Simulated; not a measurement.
Molecular dynamics of C2H2ClFOSi (part 1 of 2)

- system: C2H2ClFOSi, SMILES FC1=CO[SiH]1Cl
- method: RKS r2SCAN/def2-SVP

The geometry comes from this level: PBE0-D4/def2-TZVP. Figures and captions count atoms from 1; the log counts them from 0 in places.

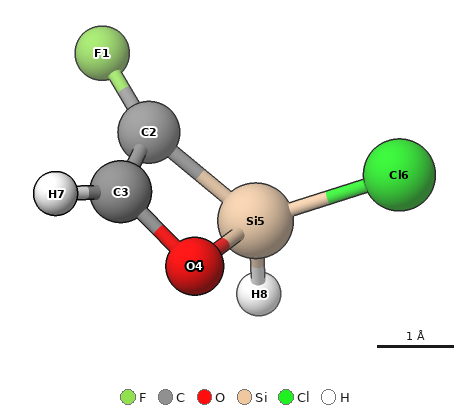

The starting structure (ball-and-stick view, seen at a tilt; atoms are numbered from 1 in the order of the input).

The input:
```yaml
crystal:
  periodic: [false, false, false]
  atoms:
    - {symbol: F, position_ang: [0.664230, -1.331285, 1.767017]}
    - {symbol: C, position_ang: [0.385264, -0.571886, 0.720550]}
    - {symbol: C, position_ang: [1.153329, -0.246490, -0.326085]}
    - {symbol: O, position_ang: [0.398460, 0.562966, -1.179957]}
    - {symbol: Si, position_ang: [-0.942342, 0.337851, -0.169099]}
    - {symbol: Cl, position_ang: [-1.691500, 2.066601, 0.580210]}
    - {symbol: H, position_ang: [2.168202, -0.485664, -0.622721]}
    - {symbol: H, position_ang: [-2.043544, -0.389291, -0.825616]}
basis:
  gaussian: {orbitals: def2-SVP}
hamiltonian: {xc: {name: r2SCAN}}
md: {timestep: 1 fs, n_steps: 30, ensemble: nve, temperature: 1500, initial_velocities: maxwell_boltzmann, seed: 862}
```

Hardware: 4 threads of AMD EPYC, 23 GiB of memory available, shared host.

Launch command:
```bash
dft run in.yaml --threads 4 --pin off --events-out ev --progress --plain --max-ram 10444MiB
```

Log:
```
Functional definition: r2SCAN
  name "r2SCAN"
  cite "Furness, Kaplan, Ning, Perdew & Sun, J. Phys. Chem. Lett. 11, 8208 (2020) doi:10.1021/acs.jpclett.0c02405"
  cite "Furness, Kaplan, Ning, Perdew & Sun, J. Phys. Chem. Lett. 11, 9248 (2020) doi:10.1021/acs.jpclett.0c03077"
  parent r2scan
  parameter k0 = 0.174
  parameter k1 = 0.065
  parameter a1 = 4.9479
  exchange = r2scan_x(k0 = k0, k1 = k1, a1 = a1)
  correlation = r2scan_c
1114 factors; their error is unknown
mean field evaluation 1: about -27249.8692 eV, gradient 4.6e1 eV
mean field evaluation 2: about -27240.1558 eV, gradient 8.2e1 eV
mean field evaluation 4: about -27254.3678 eV, gradient 6.7e0 eV
mean field evaluation 8: about -27254.4841 eV, gradient 1.7e-1 eV
mean field evaluation 16: about -27254.4016 eV, gradient 2.3e-4 eV
mean field -27254.40163385 eV, -1001.5807863472 hartree, gradient 3.0e-5 eV, S^2 0.000000; 0 other end points of the search recorded, 0 dependent functions left out
the calculation of the forces begins
reference -27254.40164133 eV, -1001.5807866219 hartree; 31, 31 occupied and 71, 71 virtual orbitals, 1114 factors
md step     0: t =     0.00 fs  T =  1500.0 K  F+E_penalty+E_count = -27254.40163385 eV  E_kin = 1.163340 eV  conserved = -27253.23829386 eV  (29 SCF iters)
these checks for a lower state are left out or cut short: starts, cluster_reference, orbital_swaps, neighbouring_geometries, increment
1114 factors; their error is unknown
mean field -27254.28968845 eV, -1001.5766724295 hartree, gradient 1.6e-5 eV, S^2 0.000000; 0 other end points of the search recorded, 0 dependent functions left out
the calculation of the forces begins
reference -27254.28969585 eV, -1001.5766727014 hartree; 31, 31 occupied and 71, 71 virtual orbitals, 1114 factors
md step     1: t =     1.00 fs  T =  1366.4 K  F+E_penalty+E_count = -27254.28968845 eV  E_kin = 1.059691 eV  conserved = -27253.22999753 eV  (31 SCF iters)
[... from here on the SCF iterations and repeated set-up lines of each step are left out, up to the last step ...]
md step     2: t =     2.00 fs  T =  1123.6 K  F+E_penalty+E_count = -27254.08783326 eV  E_kin = 0.871445 eV  conserved = -27253.21638862 eV  (31 SCF iters)
md step     3: t =     3.00 fs  T =   987.3 K  F+E_penalty+E_count = -27253.98398179 eV  E_kin = 0.765703 eV  conserved = -27253.21827848 eV  (32 SCF iters)
md step     4: t =     4.00 fs  T =   949.9 K  F+E_penalty+E_count = -27253.96242525 eV  E_kin = 0.736673 eV  conserved = -27253.22575257 eV  (31 SCF iters)
md step     5: t =     5.00 fs  T =   886.2 K  F+E_penalty+E_count = -27253.91397508 eV  E_kin = 0.687280 eV  conserved = -27253.22669462 eV  (31 SCF iters)
md step     6: t =     6.00 fs  T =   762.1 K  F+E_penalty+E_count = -27253.81371178 eV  E_kin = 0.591058 eV  conserved = -27253.22265340 eV  (32 SCF iters)
md step     7: t =     7.00 fs  T =   639.1 K  F+E_penalty+E_count = -27253.71413119 eV  E_kin = 0.495625 eV  conserved = -27253.21850591 eV  (32 SCF iters)
md step     8: t =     8.00 fs  T =   588.5 K  F+E_penalty+E_count = -27253.67379734 eV  E_kin = 0.456387 eV  conserved = -27253.21741080 eV  (33 SCF iters)
md step     9: t =     9.00 fs  T =   627.3 K  F+E_penalty+E_count = -27253.70681204 eV  E_kin = 0.486519 eV  conserved = -27253.22029320 eV  (33 SCF iters)
md step    10: t =    10.00 fs  T =   701.9 K  F+E_penalty+E_count = -27253.76938762 eV  E_kin = 0.544381 eV  conserved = -27253.22500697 eV  (34 SCF iters)
md step    11: t =    11.00 fs  T =   740.5 K  F+E_penalty+E_count = -27253.79893815 eV  E_kin = 0.574329 eV  conserved = -27253.22460945 eV  (32 SCF iters)
md step    12: t =    12.00 fs  T =   765.1 K  F+E_penalty+E_count = -27253.81140444 eV  E_kin = 0.593401 eV  conserved = -27253.21800386 eV  (31 SCF iters)
md step    13: t =    13.00 fs  T =   864.7 K  F+E_penalty+E_count = -27253.89235958 eV  E_kin = 0.670630 eV  conserved = -27253.22172948 eV  (31 SCF iters)
md step    14: t =    14.00 fs  T =   976.2 K  F+E_penalty+E_count = -27253.98920037 eV  E_kin = 0.757084 eV  conserved = -27253.23211642 eV  (31 SCF iters)
md step    15: t =    15.00 fs  T =   941.0 K  F+E_penalty+E_count = -27253.96128232 eV  E_kin = 0.729814 eV  conserved = -27253.23146865 eV  (32 SCF iters)
md step    16: t =    16.00 fs  T =   765.0 K  F+E_penalty+E_count = -27253.81532808 eV  E_kin = 0.593341 eV  conserved = -27253.22198719 eV  (32 SCF iters)
md step    17: t =    17.00 fs  T =   617.5 K  F+E_penalty+E_count = -27253.69245880 eV  E_kin = 0.478890 eV  conserved = -27253.21356836 eV  (31 SCF iters)
md step    18: t =    18.00 fs  T =   647.7 K  F+E_penalty+E_count = -27253.71712169 eV  E_kin = 0.502300 eV  conserved = -27253.21482166 eV  (30 SCF iters)
md step    19: t =    19.00 fs  T =   832.2 K  F+E_penalty+E_count = -27253.87021653 eV  E_kin = 0.645406 eV  conserved = -27253.22481096 eV  (32 SCF iters)
md step    20: t =    20.00 fs  T =   992.5 K  F+E_penalty+E_count = -27254.00337096 eV  E_kin = 0.769757 eV  conserved = -27253.23361401 eV  (32 SCF iters)
md step    21: t =    21.00 fs  T =   969.5 K  F+E_penalty+E_count = -27253.98414323 eV  E_kin = 0.751878 eV  conserved = -27253.23226520 eV  (32 SCF iters)
md step    22: t =    22.00 fs  T =   786.3 K  F+E_penalty+E_count = -27253.83130069 eV  E_kin = 0.609810 eV  conserved = -27253.22149068 eV  (32 SCF iters)
md step    23: t =    23.00 fs  T =   611.6 K  F+E_penalty+E_count = -27253.69184448 eV  E_kin = 0.474371 eV  conserved = -27253.21747366 eV  (31 SCF iters)
md step    24: t =    24.00 fs  T =   520.4 K  F+E_penalty+E_count = -27253.62582793 eV  E_kin = 0.403623 eV  conserved = -27253.22220501 eV  (33 SCF iters)
md step    25: t =    25.00 fs  T =   453.8 K  F+E_penalty+E_count = -27253.57443400 eV  E_kin = 0.351949 eV  conserved = -27253.22248480 eV  (33 SCF iters)
md step    26: t =    26.00 fs  T =   396.7 K  F+E_penalty+E_count = -27253.52681948 eV  E_kin = 0.307684 eV  conserved = -27253.21913573 eV  (34 SCF iters)
md step    27: t =    27.00 fs  T =   399.0 K  F+E_penalty+E_count = -27253.52702570 eV  E_kin = 0.309415 eV  conserved = -27253.21761062 eV  (32 SCF iters)
md step    28: t =    28.00 fs  T =   487.1 K  F+E_penalty+E_count = -27253.59750375 eV  E_kin = 0.377781 eV  conserved = -27253.21972251 eV  (33 SCF iters)
md step    29: t =    29.00 fs  T =   621.1 K  F+E_penalty+E_count = -27253.70666437 eV  E_kin = 0.481735 eV  conserved = -27253.22492972 eV  (33 SCF iters)
these checks for a lower state are left out or cut short: starts, cluster_reference, orbital_swaps, neighbouring_geometries, increment
1114 factors; their error is unknown
mean field -27253.77820566 eV, -1001.5578757835 hartree, gradient 1.6e-5 eV, S^2 0.000000; 0 other end points of the search recorded, 0 dependent functions left out
the calculation of the forces begins
reference -27253.77821318 eV, -1001.5578760601 hartree; 31, 31 occupied and 71, 71 virtual orbitals, 1114 factors
1114 factors; their error is unknown
mean field evaluation 256: about -27253.8138 eV, gradient 4.2e0 eV
mean field -27253.77820565 eV, -1001.5578757835 hartree, gradient 1.8e-5 eV, S^2 0.000000; 1 other end points of the search recorded, 0 dependent functions left out
the calculation of the forces begins
reference -27253.77821318 eV, -1001.5578760601 hartree; 31, 31 occupied and 71, 71 virtual orbitals, 1114 factors
md step    30: t =    30.00 fs  T =   706.4 K  F+E_penalty+E_count = -27253.77820565 eV  E_kin = 0.547890 eV  conserved = -27253.23031594 eV  (32 SCF iters)
```

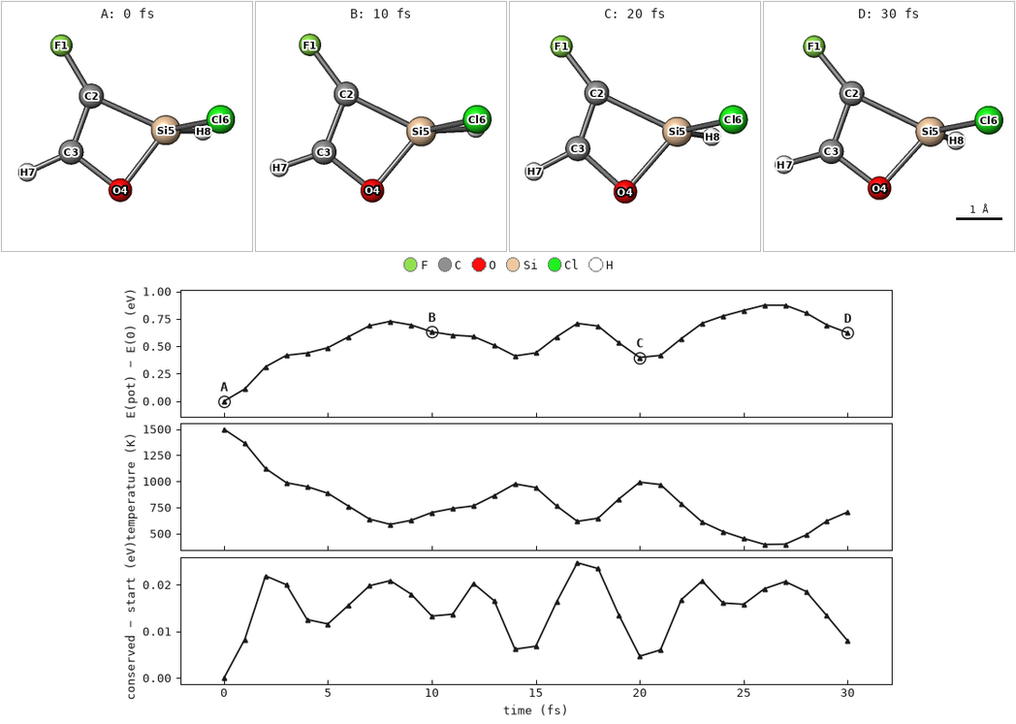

Frames of the molecular dynamics (ball-and-stick, seen at an oblique angle) above the curves, on which the letters mark them. The trajectory kept here has 31 frames over 30 fs. The temperature starts at 1500 K, ranges from 397 to 1500 K and averages 672 K over the second half. The potential energy ends 0.623 eV above its first value. The conserved quantity stays within 0.025 eV. After an unweighted best fit of the last frame on the first, the root-mean-square displacement is 0.15 Å.

```
Total energy: -27253.77821318 eV, -1001.5578760601 hartree
Atom 0 at     0.830948    -1.463451     1.753416 Å, force    -0.920967     0.884096    -0.393094 eV/Å
Atom 1 at     0.391120    -0.628322     0.773754 Å, force     0.848793    -0.223197    -0.858278 eV/Å
Atom 2 at     1.175699    -0.310602    -0.313376 Å, force     0.377822    -0.096844     2.658295 eV/Å
Atom 3 at     0.434511     0.463935    -1.152533 Å, force     0.276027     1.395400    -1.158331 eV/Å
Atom 4 at    -0.980275     0.383567    -0.197778 Å, force     1.169831    -0.442882     1.481626 eV/Å
Atom 5 at    -1.786871     2.185136     0.572423 Å, force     0.537418    -1.236962    -0.653025 eV/Å
Atom 6 at     2.305632    -0.369407    -0.321969 Å, force    -1.093593    -0.219252    -0.820374 eV/Å
Atom 7 at    -1.820785    -0.448761    -1.017762 Å, force    -1.195332    -0.060358    -0.256819 eV/Å
Dipole moment:    -0.149674     0.023374    -0.105113 e Å
```

Trajectory as extended XYZ (Å, eV, eV/Å), 25 of the 31 frames kept, from step=0 to step=30:
```
8
Properties=species:S:1:pos:R:3:forces:R:3 step=0 time_fs=0.0 energy=-27254.40163 temperature=1500.0
F     0.6642   -1.3313    1.7670    0.0423  -0.1532   0.1952
C     0.3853   -0.5719    0.7206   -0.2762  -0.2081   0.6081
C     1.1533   -0.2465   -0.3261    0.2479   0.1586  -0.3910
O     0.3985    0.5630   -1.1800    0.4523   0.2246  -0.5655
Si   -0.9423    0.3379   -0.1691   -0.6285  -0.2726   0.1730
Cl   -1.6915    2.0666    0.5802   -0.1534   0.4037   0.1640
H     2.1682   -0.4857   -0.6227    0.3882  -0.0882  -0.1249
H    -2.0435   -0.3893   -0.8256   -0.0726  -0.0647  -0.0588
8
Properties=species:S:1:pos:R:3:forces:R:3 step=1 time_fs=1.0 energy=-27254.28969 temperature=1366.4
F     0.6746   -1.3398    1.7699   -0.0769  -0.0447   0.0711
C     0.3752   -0.5751    0.7281    0.5920   0.0983  -0.3314
C     1.1652   -0.2375   -0.3323   -2.3686  -0.0640   1.3753
O     0.4013    0.5564   -1.1788    0.4941   0.3809  -0.8104
Si   -0.9448    0.3389   -0.1747    0.2946   0.3853   0.9788
Cl   -1.6959    2.0705    0.5801   -0.0712   0.3964   0.1446
H     2.1290   -0.5256   -0.5995    2.0997  -0.3939  -0.7301
H    -2.0406   -0.3199   -0.7809   -0.9638  -0.7583  -0.6979
8
Properties=species:S:1:pos:R:3:forces:R:3 step=2 time_fs=2.0 energy=-27254.08783 temperature=1123.6
F     0.6848   -1.3483    1.7728   -0.2024   0.0773  -0.0652
C     0.3657   -0.5782    0.7354    1.2991   0.3203  -1.0185
C     1.1752   -0.2286   -0.3373   -3.8424  -0.3371   2.5975
O     0.4044    0.5501   -1.1780    0.5038   0.5302  -1.0502
Si   -0.9472    0.3400   -0.1799    1.1907   0.9304   1.6860
Cl   -1.7004    2.0746    0.5801    0.0122   0.3991   0.1312
H     2.1100   -0.5693   -0.5833    2.8555  -0.5794  -1.0305
H    -2.0469   -0.2578   -0.7429   -1.8164  -1.3407  -1.2504
8
Properties=species:S:1:pos:R:3:forces:R:3 step=4 time_fs=4.0 energy=-27253.96243 temperature=949.9
F     0.7050   -1.3652    1.7784   -0.4608   0.3732  -0.3937
C     0.3501   -0.5837    0.7472    2.2025   0.4769  -1.6504
C     1.1862   -0.2122   -0.3408   -2.1859  -2.1159   3.1736
O     0.4115    0.5385   -1.1786    0.4027   0.7940  -1.4386
Si   -0.9506    0.3434   -0.1885    1.1522   0.9374   2.0241
Cl   -1.7093    2.0829    0.5802    0.1741   0.4058   0.1119
H     2.1457   -0.6699   -0.5791    0.4149   0.5388  -0.4992
H    -2.1148   -0.1743   -0.7050   -1.6996  -1.4103  -1.3277
8
Properties=species:S:1:pos:R:3:forces:R:3 step=5 time_fs=5.0 energy=-27253.91397 temperature=886.2
F     0.7148   -1.3734    1.7809   -0.5899   0.5385  -0.5752
C     0.3449   -0.5858    0.7512    2.4681   0.4375  -1.6960
C     1.1886   -0.2062   -0.3388   -1.0373  -3.0080   3.0603
O     0.4154    0.5334   -1.1802    0.3269   0.8742  -1.5230
Si   -0.9517    0.3456   -0.1917    0.1885   0.5457   1.7170
Cl   -1.7136    2.0873    0.5802    0.2480   0.3915   0.0991
H     2.1772   -0.7160   -0.5859   -0.9089   1.2497  -0.1513
H    -2.1754   -0.1536   -0.7059   -0.6955  -1.0291  -0.9309
8
Properties=species:S:1:pos:R:3:forces:R:3 step=6 time_fs=6.0 energy=-27253.81371 temperature=762.1
F     0.7243   -1.3813    1.7832   -0.7142   0.7024  -0.7537
C     0.3416   -0.5876    0.7538    2.6368   0.3473  -1.6172
C     1.1901   -0.2025   -0.3342   -0.3808  -3.5301   2.8509
O     0.4196    0.5288   -1.1827    0.2549   0.8964  -1.4945
Si   -0.9527    0.3479   -0.1944   -0.8345   0.1753   1.3432
Cl   -1.7179    2.0918    0.5803    0.3134   0.3592   0.0823
H     2.2000   -0.7503   -0.5942   -1.6614   1.6974   0.0961
H    -2.2426   -0.1428   -0.7157    0.3858  -0.6479  -0.5071
```

Timing: the run behind this (8 atoms in its input) took 45 s of wall time on 4 threads of AMD EPYC 7B13. The machine was shared, so the time is rough. The program was a development build.
